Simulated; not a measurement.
Read the following structure.

```yaml
crystal:
  lattice:
    - [4.59220, 0.00000, 0.00000]
    - [0.00000, 4.59220, 0.00000]
    - [0.00000, 0.00000, 2.95740]
  atoms:
    - { symbol: Ti, position: [0.00000, 0.00000, 0.00000] }
    - { symbol: Ti, position: [0.50000, 0.50000, 0.50000] }
    - { symbol: O, position: [0.30460, 0.30460, 0.00000] }
    - { symbol: O, position: [0.19540, 0.80460, 0.50000] }
    - { symbol: O, position: [0.69540, 0.69540, 0.00000] }
    - { symbol: O, position: [0.80460, 0.19540, 0.50000] }
```

Question: Say what kind of structure these coordinates give.

Answer: The formula is TiO2. The space group is P4_2/mnm (No. 136); the lattice is primitive tetragonal. The arrangement is known as rutile. It has 6 atoms to the cell (2 Ti, 4 O). The Ti atoms are each bonded to six O in a distorted octahedral arrangement at 1.95 to 1.98 Å. Each O is bonded to three Ti at 1.95 to 1.98 Å. Not all metal-metal contacts are counted. The bonds build a three-dimensional framework.

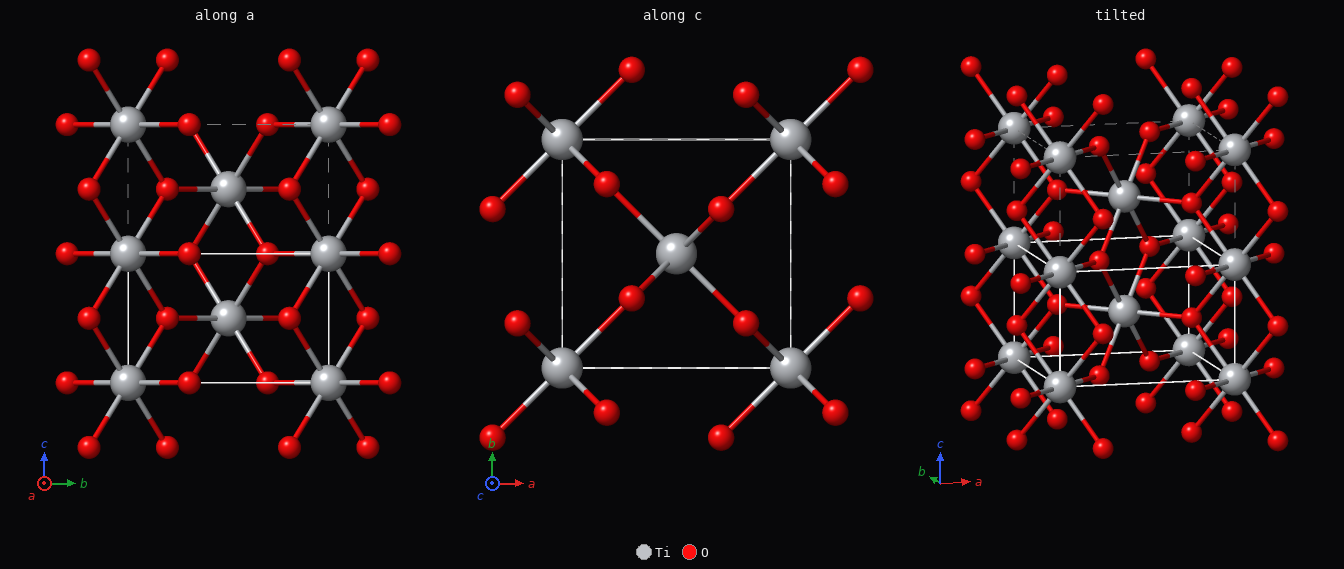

Crystal structure, ball-and-stick style, seen along the a axis, along the c axis and slightly off an axis. The conventional unit cell (solid box) is repeated to 1×1×2 cells. Some neighbours outside the box are added. Colours: titanium light grey, oxygen red.

Provenance: a measured structure from the Crystallography Open Database. The atoms were relaxed in a fixed cell with DFT r2SCAN, scalar-relativistic, plane waves, PAW.

Time and hardware: a run of the r2SCAN relaxation behind this (6 atoms in its input) took 2.3 min of wall time on one thread of AMD EPYC (Zen 3), with a peak memory of 0.57 GiB. Launch command: `dft run input.yaml --threads 1 --pin off --max-ram 2560MiB --backend cpu --events-out ev --progress --plain --runs-dir out`. The host was shared with other jobs. The program was a development build.
